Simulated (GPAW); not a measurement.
# GdZn2: which magnetic order is lowest, part 2 of 2

Does GdZn2 prefer parallel or opposed moments, or none?

GPAW 26.7.0; PBE with U = 6 eV on Gd f; plane waves with GPAW's PAW setups, scalar-relativistic.

So far. Step 2 (Order 1, typed as ferro ++): After 18 cycles the largest moment stands at 7.06 μB.

## Step 3: Run 2 (antiferro +-)

An opposed order shows whether the pairs that it reverses prefer unlike signs.

order2.py

```python
import json
import numpy as np
from ase import Atoms
from ase.parallel import paropen, parprint
from gpaw import GPAW

atoms = Atoms(['Gd', 'Gd', 'Zn', 'Zn', 'Zn', 'Zn'],
    cell=[[-2.23272912, 3.56464633, 3.79564344],
         [2.23272912, -3.56464633, 3.79564344],
         [2.23272912, 3.56464633, -3.79564344]],
    scaled_positions=[[0.21750602, 0.46750602, 0.75],
         [0.78249398, 0.53249398, 0.25],
         [0.38030185, 0.83457014, 0.54573172],
         [0.61969815, 0.16542986, 0.45426828],
         [0.21116158, 0.16542986, 0.04573172],
         [0.78883842, 0.83457014, 0.95426828]],
    pbc=True,
    magmoms=[7.0, -7.0, 0.0, 0.0, 0.0, 0.0])
atoms.calc = GPAW(mode={'name': 'pw', 'ecut': 700},
    xc='PBE',
    kpts={'size': (8, 8, 8), 'gamma': True},
    occupations={'name': 'fermi-dirac', 'width': 0.05},
    convergence={'density': 1e-05, 'energy': 1e-05},
    maxiter=200,
    setups={'Gd': ':f,6.0'},
    symmetry={'tolerance': 1e-4},
    txt='order2.txt')
e = atoms.get_potential_energy(force_consistent=True)
res = {'free_energy': e, 'energy_sigma0': atoms.get_potential_energy(), 'fermi_energy': atoms.calc.get_fermi_level()}
res['moments'] = atoms.get_magnetic_moments().tolist()
res['total'] = atoms.get_magnetic_moment()
parprint('site moments (muB):', np.round(res['moments'], 3))
parprint(f"total moment: {res['total']:.3f} muB")
parprint(f'free energy: {e:.6f} eV')
atoms.calc.write('order2.gpw')
with paropen('results.json', 'w') as f:
    json.dump(res, f)
```

The run is started by

```bash
OMP_NUM_THREADS=1 mpirun -n 4 gpaw python order2.py > order2.log
```

Output:

```text
site moments (muB): [ 7.019 -7.019 -0.011  0.011  0.011 -0.011]
total moment: 0.000 muB
free energy: -34.330834 eV

--- order2.txt ---
Input parameters:
  mode=PW(ecut=700),
  convergence={'density': 1e-05, 'energy': 1e-05},
  kpts=MonkhorstPack(size=(8, 8, 8), gamma=True),
  maxiter=200,
  occupations=Occupations(name='fermi-dirac', width=0.05),
  setups={'Gd': ':f,6.0'},
  symmetry=Symmetry(tolerance=0.0001),
  xc=XC(name='PBE')

Diagonalizing LCAO Hamiltonian
Converting LCAO to pw mode

        Gd
              Zn

         Zn Zn

       Zn
             Gd

Atoms  # Å, Bohr magnetons
|   | symbol |         x |        y |         z |    initial magnetic moments |
|---|--------|-----------|----------|-----------|-----------------------------|
| 0 |     Gd |  2.232729 | 1.782323 | -0.246671 | ( 0.0000,  0.0000,  7.0000) |
| 1 |     Gd |  0.000000 | 1.782323 |  4.042315 | ( 0.0000,  0.0000, -7.0000) |
| 2 |     Zn |  2.232729 | 0.326035 |  2.539818 | ( 0.0000,  0.0000,  0.0000) |
| 3 |     Zn | -0.000000 | 3.238612 |  1.255826 | ( 0.0000,  0.0000,  0.0000) |
| 4 |     Zn |  0.000000 | 0.326035 |  1.255826 | ( 0.0000,  0.0000,  0.0000) |
| 5 |     Zn |  2.232729 | 3.238612 |  2.539818 | ( 0.0000,  0.0000,  0.0000) |

Unit cell  # Å
| periodic |         x |         y |         z |  lengths |     angles |
|----------|-----------|-----------|-----------|----------|------------|
|      yes | -2.232729 |  3.564646 |  3.795643 | 5.665571 | 133.581881 |
|      yes |  2.232729 | -3.564646 |  3.795643 | 5.665571 | 102.021154 |
|      yes |  2.232729 |  3.564646 | -3.795643 | 5.665571 |  95.873743 |

Number of symmetries: 2

BZ-sampling:
  Number of BZ points: 512
  Number of IBZ points: 150

  Monkhorst-Pack size: [8, 8, 8]
  Monkhorst-Pack shift: [0.0625, 0.0625, 0.0625]

Plane wave coefficients: 5109
Cutoff: 700.0 eV

Spin-components: 2 (collinear spins)
Bands:           55
Projectors:      40
Spin-degeneracy: 1
Datatype:        complex128

Parallelization:
  kpt:    4
  domain: 1
  band:   1

Density:
  Valence electrons: 84.0
  Components: 2
  Grid points: [35 35 35]
  Charge: 0.0  # |e|

Potential:
  Grid points: [35 35 35]

[... setups left out ...]
Reference energy: -808848.454462  # eV

eigensolver:
  PPCG
  Converge bands: occupied
  niter=2

density mixing:
  MSR1-Mixer
  Pratt-step length: 0.05
  Maximum mixing coefficient: 0.75
  Old densities: 10
  SVD Regularization: 0.005
  Good broyden scale: 1.0
  Trust region scale: 1.0
  Backstep threshold: 4.0
  History deletion threshold: 6.0
  Fourier metric: weight=20.0, sigma=0.015

occupation numbers:
  Fermi-Dirac:
    width: 0.0500  # eV

poisson solver:
  ecut: 5600.0  # eV

xc functional:
  name: PBE with 2 nearest neighbor stencil

convergence criteria:
- Maximum integral of absolute [dens]ity change: 1e-05 electrons / valence electron
- Maximum [total energy] change in last 3 cyles: 1e-05 eV / valence electron
- Maximum integral of absolute [eigenst]ate change: 4e-08 eV^2 / valence electron
maximum number of iterations: 200

SCF iterations
|iter     |      energy | eigst |  dens |  magmom |
|---------|-------------|-------|-------|---------|
|iter:   1|       0s |  -43.784664 | +1.26 |       |  +0.0000|
|iter:   2|      74s |  -40.474637 | +0.00 | -1.03 |  -0.0000|
|iter:   3|     151s |  -36.272691 | +0.24 | -1.14 |  +0.0000|
|iter:   4|     225s |  -34.308635 | +0.46 | -1.33 |  +0.0000|
|iter:   5|     302s |  -34.291993 | -0.11 | -1.63 |  +0.0000|
|iter:   6|     381s |  -34.369402 | -0.96 | -1.80 |  -0.0000|
|iter:   7|     461s |  -34.330836 | -1.55 | -2.05 |  +0.0000|
|iter:   8|     540s |  -34.313224 | -1.66 | -2.33 |  +0.0000|
|iter:   9|     620s |  -34.312631 | -2.54 | -2.67 |  +0.0000|
|iter:  10|     699s |  -34.312220 | -2.78 | -2.92 |  +0.0000|
|iter:  11|     778s |  -34.312295c| -3.28 | -3.49 |  -0.0000|
|iter:  12|     862s |  -34.312328c| -3.90 | -4.00 |  +0.0000|
|iter:  13|     946s |  -34.312334c| -4.34 | -4.34 |  -0.0000|
|iter:  14|    1029s |  -34.312336c| -4.74 | -4.62 |  +0.0000|
|iter:  15|    1104s |  -34.312337c| -5.11 | -4.90 |  -0.0000|
|iter:  16|    1163s |  -34.312338c| -5.49 | -5.24c|  +0.0000|
|iter:  17|    1241s |  -34.312338c| -5.83 | -5.47c|  -0.0000|
|iter:  18|    1313s |  -34.312338c| -6.16 | -5.82c|  +0.0000|
|iter:  19|    1389s |  -34.312338c| -6.48 | -5.95c|  -0.0000|
|iter:  20|    1455s |  -34.312338c| -6.80 | -6.24c|  +0.0000|
|iter:  21|    1532s |  -34.312338c| -7.11 | -6.50c|  -0.0000|
|iter:  22|    1586s |  -34.312338c| -7.40c| -6.50c|  +0.0000|

Converged in 22 steps
Energy contributions relative to reference atoms: (reference = -808848.454462)

Energy contributions:
  Kinetic:          64.595576
  Coulomb:         -50.313933
  Zero:             -1.227443
  External:          0.000000
  Xc:              -47.348042
  Entropy:          -0.036992
  Spinorbit:         0.000000
  ----------------------------
  Free energy:     -34.330834
  Extrapolated:    -34.312338

dipole moment: (-0.000001, -0.000001, -0.000001)  # |e|*Ang

Total magnetic moment: (0.000000, 0.000000, 0.000000)

Local magnetic moments
|        x |        y |         z |
|----------|----------|-----------|
| 0.000000 | 0.000000 |  7.018879 |  # Gd   0
| 0.000000 | 0.000000 | -7.018879 |  # Gd   1
| 0.000000 | 0.000000 | -0.010695 |  # Zn   2
| 0.000000 | 0.000000 |  0.010695 |  # Zn   3
| 0.000000 | 0.000000 |  0.010695 |  # Zn   4
| 0.000000 | 0.000000 | -0.010695 |  # Zn   5

Fermi level: 7.905
Eigenvalues  # (at kpt = [0.000, 0.000, 0.000])
| band index |      eig [eV] | occ [0-1] |      eig [eV] | occ [0-1] |
|------------|---------------|-----------|---------------|-----------|
|          0 |       -37.445 |     1.000 |       -37.445 |     1.000 |
|        ... |               |           |               |           |
|         35 |         1.349 |     1.000 |         1.349 |     1.000 |
|         36 |         3.553 |     1.000 |         3.553 |     1.000 |
|         37 |         5.697 |     1.000 |         5.697 |     1.000 |
|         38 |         6.554 |     1.000 |         6.554 |     1.000 |
|         39 |         6.793 |     1.000 |         6.793 |     1.000 |
|         40 |         6.932 |     1.000 |         6.932 |     1.000 |
|         41 |         7.135 |     1.000 |         7.135 |     1.000 |
|         42 |         7.689 |     0.987 |         7.689 |     0.987 |
|         43 |         8.369 |     0.000 |         8.369 |     0.000 |
|         44 |         9.663 |     0.000 |         9.663 |     0.000 |
|         45 |        10.859 |     0.000 |        10.859 |     0.000 |
|         46 |        11.053 |     0.000 |        11.053 |     0.000 |
|         47 |        11.104 |     0.000 |        11.104 |     0.000 |
|         48 |        11.283 |     0.000 |        11.283 |     0.000 |
|         49 |        11.308 |     0.000 |        11.308 |     0.000 |
|         50 |        11.439 |     0.000 |        11.439 |     0.000 |
|        ... |               |           |               |           |
|         54 |        11.962 |     0.000 |        11.962 |     0.000 |

No gap
No difference between direct/indirect transitions
```

Wall time 28 min (4 MPI ranks of Intel Xeon Platinum 8259CL at 2.50GHz (Skylake/Cascade Lake), shared host); peak memory 2.8 GiB; 1.9 h of CPU time.

Spin moment in the augmentation sphere by atom:

| atom | spin moment in the augmentation sphere (μB) |
| --- | --- |
| Gd1 | 7.02 |
| Gd2 | -7.02 |
| Zn3 | -0.01 |
| Zn4 | 0.01 |
| Zn5 | 0.01 |
| Zn6 | -0.01 |

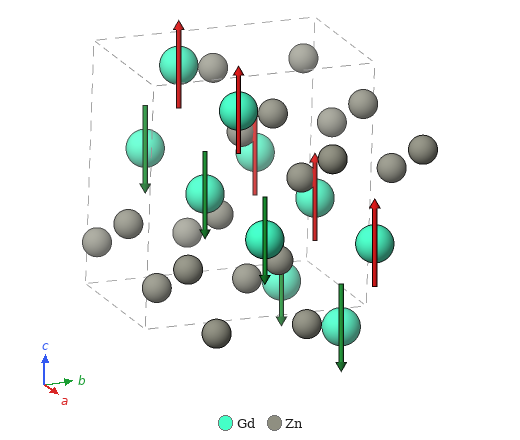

Spin moment in the augmentation sphere as arrows, the longest 7.02 μB. Up and down stand for the sign. Arrows give size and sign along the axis of quantisation, drawn up and down the page. The two directions have two colours. 2×1×1 conventional cells are drawn. Some periodic images of atoms are drawn too.

Numbers from this step:

```yaml
magnetization: 0 μB
final_state: antiferromagnetic
```

It lies 16.7 meV a seeded atom over the first start, and its largest moment is 7.02 μB against 7.06 μB.

## Step 4: Order 3, typed as no spin polarisation

This run holds no moments, which gives a state to set the others against.

nospin.py is the script of step 3 with these lines changed:

```diff
@@ -16,4 +16,3 @@
          [0.78883842, 0.83457014, 0.95426828]],
-    pbc=True,
-    magmoms=[7.0, -7.0, 0.0, 0.0, 0.0, 0.0])
+    pbc=True)
 atoms.calc = GPAW(mode={'name': 'pw', 'ecut': 700},
@@ -26,11 +25,7 @@
     symmetry={'tolerance': 1e-4},
-    txt='order2.txt')
+    txt='nospin.txt')
 e = atoms.get_potential_energy(force_consistent=True)
 res = {'free_energy': e, 'energy_sigma0': atoms.get_potential_energy(), 'fermi_energy': atoms.calc.get_fermi_level()}
-res['moments'] = atoms.get_magnetic_moments().tolist()
-res['total'] = atoms.get_magnetic_moment()
-parprint('site moments (muB):', np.round(res['moments'], 3))
-parprint(f"total moment: {res['total']:.3f} muB")
 parprint(f'free energy: {e:.6f} eV')
-atoms.calc.write('order2.gpw')
+atoms.calc.write('nospin.gpw')
 with paropen('results.json', 'w') as f:
```

The run is started by

```bash
OMP_NUM_THREADS=1 mpirun -n 4 gpaw python nospin.py > nospin.log
```

Output:

```text
free energy: -11.393404 eV

--- nospin.txt ---
Input parameters:
  mode=PW(ecut=700),
  convergence={'density': 1e-05, 'energy': 1e-05},
  kpts=MonkhorstPack(size=(8, 8, 8), gamma=True),
  maxiter=200,
  occupations=Occupations(name='fermi-dirac', width=0.05),
  setups={'Gd': ':f,6.0'},
  symmetry=Symmetry(tolerance=0.0001),
  xc=XC(name='PBE')

Diagonalizing LCAO Hamiltonian
Converting LCAO to pw mode

        Gd
[...]
|        ... |               |           |
|         35 |         6.807 |     2.000 |
|         36 |         6.809 |     2.000 |
|         37 |         6.837 |     2.000 |
|         38 |         6.854 |     2.000 |
[...]
|         48 |        11.317 |     0.000 |
|         49 |        11.323 |     0.000 |
|         50 |        11.361 |     0.000 |
|        ... |               |           |
|         54 |        12.811 |     0.000 |

No gap
No difference between direct/indirect transitions

[key lines of the parts left out:]
Free energy:     -11.393404
Converged in 36 steps
dipole moment: (-0.000001, -0.000001, -0.000001)  # |e|*Ang
Fermi level: 7.756
```

The job ended after 26 min (4 MPI ranks; peak memory 1.9 GiB).

Numbers from this step:

```
final state : non-magnetic (no spin polarisation)
```

It lies 11485 meV a seeded atom over the first start.

## Step 5: The states side by side

These are free energies at a smearing of 0.05 eV, so its entropy term is in the differences. They are divided by the number of seeded atoms, so that cells of unlike size compare.

Orders:

| start | final state | typed order kept | energy over the lowest (meV a seeded atom) | largest site moment (μB) | net moment (μB a primitive cell) | mesh matched | CPU time (s) |
| --- | --- | --- | --- | --- | --- | --- | --- |
| ferro ++ | ferromagnetic | yes | 0 | 7.06 | 15.23 | yes | 5450 |
| antiferro +- | antiferromagnetic | yes | 16.74 | 7.019 | 0 | yes | 6792 |
| no spin polarisation | non-magnetic | - | 11486 | 0 | 0 | yes | 6323 |

## Step 6: What came out

```
lowest state found                      : ferromagnetic (typed ferro ++)
largest site moment                     : 7.06 μB
next state                              : antiferromagnetic, 16.7 meV a seeded atom higher
run without spin seeds, over the lowest : 11486 meV a seeded atom
```

The lowest state found is ferromagnetic, reached from the start ferro ++, with moments up to 7.06 μB. The next state costs 17 meV a seeded atom. Under a U a spinless open shell is left with part-filled orbitals, which the U penalises, so its energy is no clean measure of what the moments gain. Only 3 starts are shown; other collinear patterns, canted and longer-period orders are not. The f shell is half filled, so the spin-only picture is fair.

[Logs and program files are shortened in this print: banners, set-up blocks, solver, clock and traceback lines can be left out without a mark of their own.]

[Logs are printed without paths, hosts, clocks, repeated set-up lines and the standing remarks that a program may print on its own settings, such as how far it seeks lower states.]

[Hosts, paths, dates, database ids (printed as entryN), source tags and the programs' standing remarks are cut or masked in the printed files.]

[Where a cell is said to come from a database of computed structures, the database is the Materials Project.]
